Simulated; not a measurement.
# Single-point calculation, with input and output: AlB₂H₂F

- system: AlB₂H₂F
- method: RKS wB97M-V/def2-TZVPP

The geometry comes from this level: PBE0-D4/def2-TZVP.

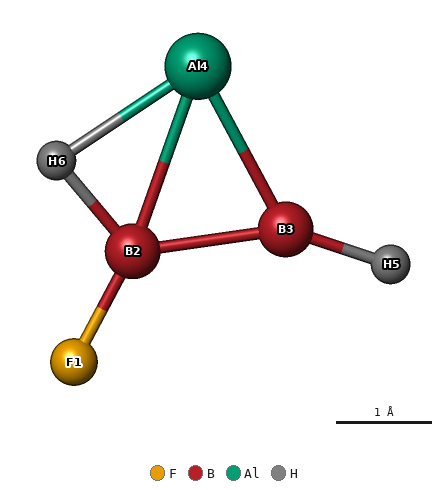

Figure 1. The structure (ball-and-stick view, seen at a tilt; atoms are numbered from 1 in the order of the input). Sticks mark near contacts.

Key numbers:

```tsv
quantity	value
outcome	converged
total energy	−10697.4925 eV
SCF solution under orbital rotations	stable
hardware	2 threads of Arm Neoverse V1, 23 GiB of memory available, shared host
wall time	7.5 s (CPU time 14 s)
peak memory	0.38 GiB
```

Input:
```yaml
crystal:
  periodic: [false, false, false]
  atoms:
    - {symbol: F, position_ang: [0.384834, -1.302200, 1.054385]}
    - {symbol: B, position_ang: [0.139521, -0.287043, 0.227874]}
    - {symbol: B, position_ang: [1.273577, 0.515020, -0.625528]}
    - {symbol: Al, position_ang: [-0.543804, 1.269517, -0.992105]}
    - {symbol: H, position_ang: [2.384812, 0.721336, -0.967086]}
    - {symbol: H, position_ang: [-1.101930, 0.013624, 0.157570]}
basis:
  gaussian: {orbitals: def2-TZVPP}
hamiltonian: {xc: {name: wB97M-V}}
```

Command:
```bash
dft run in.yaml --threads 2 --pin off --events-out ev --progress --plain --max-ram 4352MiB
```

What the program printed:
```
Functional definition: wB97M-V
  name "wB97M-V"
  cite "Mardirossian & Head-Gordon, J. Chem. Phys. 144, 214110 (2016) doi:10.1063/1.4952647"
  cite "Becke, J. Chem. Phys. 107, 8554 (1997) doi:10.1063/1.475007"
  cite "Vydrov & Van Voorhis, J. Chem. Phys. 133, 244103 (2010) doi:10.1063/1.3521275"
  # Of w^i u^j: cxij and so on, Table III.
  parameter omega = 0.3/bohr
  parameter cx = 0.15
  parameter cx01 = 1.007
  parameter cx10 = 0.259
  parameter css00 = 0.443
  parameter css04 = -1.437
  parameter css10 = -4.535
  parameter css20 = -3.390
  parameter css43 = 4.278
  parameter cos00 = 1.000
  parameter cos10 = 1.358
  parameter cos20 = 2.924
  parameter cos21 = -8.812
  parameter cos60 = -1.390
  parameter cos61 = 9.142
  parameter b = 6.0
  parameter c = 0.01
  gx(w, u) = 1 - cx + cx01*u + cx10*w
  gss(w, u) = css00 + css04*u^4 + css10*w + css20*w^2 + css43*w^4*u^3
  gos(w, u) = cos00 + cos10*w + (cos20 + cos21*u)*w^2 + (cos60 + cos61*u)*w^6
  exchange = spin_sum(e_x_unif_sr(omega)*gx(b97_w, b97_u_x)) + cx*exact_x_sr(omega) + exact_x_lr(omega)
  correlation = spin_sum(e_c_pw_mod_same_spin*gss(b97_w, b97_u_same))
      + integral(e_c_pw_mod_opposite_spin*gos(b97_w_opposite, b97_u_opposite)) + vv10(b, c)
884 factors; their error is unknown
224 factors; integrals over basis functions are off by at most 1.0e-5 eV
mean field evaluation 1: about -10692.6759 eV, gradient 4.0e1 eV
mean field evaluation 2: about -10691.5388 eV, gradient 4.9e1 eV
mean field evaluation 4: about -10697.4644 eV, gradient 2.3e0 eV
mean field evaluation 8: about -10697.4850 eV, gradient 8.8e-2 eV
mean field evaluation 16: about -10697.4924 eV, gradient 2.8e-4 eV
mean field -10697.49244278 eV, -393.1255962514 hartree, gradient 7.9e-5 eV, S^2 0.000000; 0 other end points of the search recorded, 0 dependent functions left out
reference -10697.49248949 eV, -393.1255979680 hartree; 17, 17 occupied and 146, 146 virtual orbitals, 884 factors
Total energy: -10697.49248949 eV, -393.1255979680 hartree
```
